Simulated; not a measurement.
**GeH5O (doublet): inputs that go wrong at distance O1–H3 along a hydrogen transfer = 1.586 Å**

2 inputs are run for GeH5O (doublet) as typed; the log has to tell whether the result can be used and what must change.

Method: the settings change from run to run; program: unnamed code, Gaussian basis.

4 further runs of the same task are left out: 4 that didn't finish.

## (1) The system

The geometry derives from fragments relaxed apart (PBE0/def2-TZVP) and kept rigid, so it is no stationary point. A hydrogen atom is moved between rigid fragments. No spin-orbit coupling is included. The filled d shell of Ge may be among the frozen orbitals whatever the setting's name suggests; the logs give the count.

7 atoms, charge 0, spin multiplicity 2.

Atoms are counted from 1 here; the program's logs count them from 0.

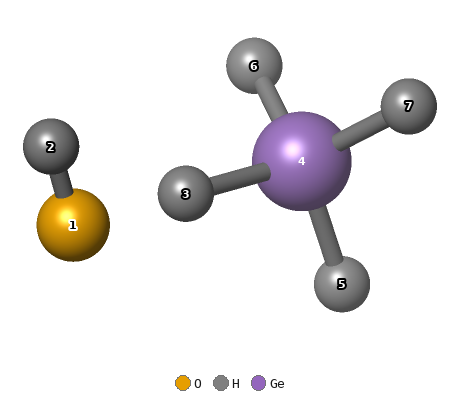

The structure; oxygen amber, hydrogen grey, germanium purple; atoms are numbered from 1 in the order of the file.

## (2) Attempt 1

in.yaml

```yaml
crystal:
  periodic: [false, false, false]
  atoms:
    - {symbol: O, position_ang: [-2.630277, -0.009969, -0.000001]}
    - {symbol: H, position_ang: [-2.879586, 0.916606, -0.000001]}
    - {symbol: H, position_ang: [-1.044277, -0.009969, -0.000001]}
    - {symbol: Ge, position_ang: [0.589723, -0.009969, 0.000000]}
    - {symbol: H, position_ang: [1.058391, -1.475884, 0.000000]}
    - {symbol: H, position_ang: [1.058393, 0.722988, -1.269519]}
    - {symbol: H, position_ang: [1.058391, 0.722988, 1.269520]}
basis:
  gaussian: {orbitals: cc-pVDZ}
magnetization: {spin_polarized: false, initial_magnetization: 1}
correlation: {active_space: {ras: {orbitals: [7, 1, 43], electrons: 12, max_holes: 2, max_particles: 2}, fixed_orbitals: true}}
scf: {lower_state_search: light}
```

Launch:

```bash
$ dft run in.yaml --threads 1 --pin off --events-out ev --progress --plain --max-ram 2502MiB
```

The log of the run:

```text
Functional definition: HF
  name "HF"
  cite "Fock, Z. Phys. 61, 126 (1930) doi:10.1007/BF01340294"
  parent pbe
  exchange = exact_x
  correlation = 0
669 factors; integrals over basis functions are off by at most 1.5e-3 eV
mean field evaluation 1: about -58581.3736 eV, gradient 3.4e1 eV
mean field evaluation 2: about -58581.3791 eV, gradient 3.4e1 eV
mean field evaluation 4: about -58585.7712 eV, gradient 5.6e0 eV
mean field evaluation 8: about -58586.4088 eV, gradient 1.6e-1 eV
mean field evaluation 16: about -58586.0158 eV, gradient 8.2e-4 eV
mean field evaluation 32: about -58586.4073 eV, gradient 4.5e-1 eV
mean field -58586.40921191 eV, -2153.0108272431 hartree, gradient 1.5e-6 eV, S^2 0.750000; 7 other end points of the search recorded, 0 dependent functions left out
reference -58586.40921191 eV, -2153.0108272431 hartree; 23, 22 occupied and 43, 44 virtual orbitals, 669 factors
Error: 12 electrons in 51 orbitals form no window around the highest filled level of the reference
```

Wall time 0.81 s (1 thread of AMD EPYC 9R45, shared host).

Diagnosis: The run stopped with an error. The electron count of the restricted space is wrong. Cure: count the correlated electrons again.

## (3) Attempt 2

in.yaml

```yaml
crystal:
  periodic: [false, false, false]
  atoms:
    - {symbol: O, position_ang: [-2.829586, 0.916606, -0.000001]}
    - {symbol: H, position_ang: [-2.879586, 0.916606, -0.000001]}
    - {symbol: H, position_ang: [-1.044277, -0.009969, -0.000001]}
    - {symbol: Ge, position_ang: [0.589723, -0.009969, 0.000000]}
    - {symbol: H, position_ang: [1.058391, -1.475884, 0.000000]}
    - {symbol: H, position_ang: [1.058393, 0.722988, -1.269519]}
    - {symbol: H, position_ang: [1.058391, 0.722988, 1.269520]}
basis:
  gaussian: {orbitals: 6-31G}
magnetization: {spin_polarized: true, initial_magnetization: 1}
correlation: {method: bccd_t, electrons: outside_noble_gas}
scf: {omitted_lower_state_checks: [cluster_reference]}
```

The command is unchanged.

The log of the run, shortened:

```text
Functional definition: HF
  name "HF"
  cite "Fock, Z. Phys. 61, 126 (1930) doi:10.1007/BF01340294"
  parent pbe
[...]
485 factors; integrals over basis functions are off by at most 4.1e-4 eV
[...]
a density is far from that of the atoms, so the factors are made again for it
510 factors; integrals over basis functions are off by at most 3.8e-4 eV
[...]
mean field -56824.62276301 eV, -2088.2663694280 hartree, gradient 5.3e-6 eV, S^2 0.751767; 12 other end points of the search recorded, 0 dependent functions left out
15 core orbitals not correlated: weight in the atoms' cores, before any rotation towards them, 0.996 or more for the frozen orbitals, at most 0.002 for the correlated occupied ones
reference -56824.62276301 eV, -2088.2663694280 hartree; 8, 7 occupied and 25, 26 virtual orbitals, 510 factors
second order -3.16738824 eV of doubles, -0.00000000 eV of singles
cycle   1  -3.71726130 eV  change   -5.5e-1 eV  update   6.4e-2
[...]
cycle  17  -4.00289640 eV  change   -2.7e-6 eV  update   1.5e-5
perturbative correction -0.07352360 eV, -0.0027019423 hartree
Total energy: -56828.69918300 eV, -2088.4161750996 hartree
Checks for a lower state left out: cluster_reference
```

It took 2.7 s on 1 thread of AMD EPYC 9R45, shared host.

Diagnosis: The run converged, which proves nothing about the input. One atom lies on top of another. The shortest distance is 0.05 Å, against 0.96 Å in the geometry of step 1. Its energy belongs to another geometry. To mend it, restore its position.

## (4) How the runs ended

| attempt | level | ended | cause | time |
| --- | --- | --- | --- | --- |
| 1 | CISD/cc-pVDZ | stopped by an error | the electron count of the restricted space is wrong | 0.81 s |
| 2 | BCCD(T) on UHF/6-31G | converged | one atom lies on top of another | 2.7 s |

1 stopped by an error, 1 converged. The input that converges on a wrong geometry or spin is the dangerous one: no error points at it, so geometry and ⟨S²⟩ have to be checked.
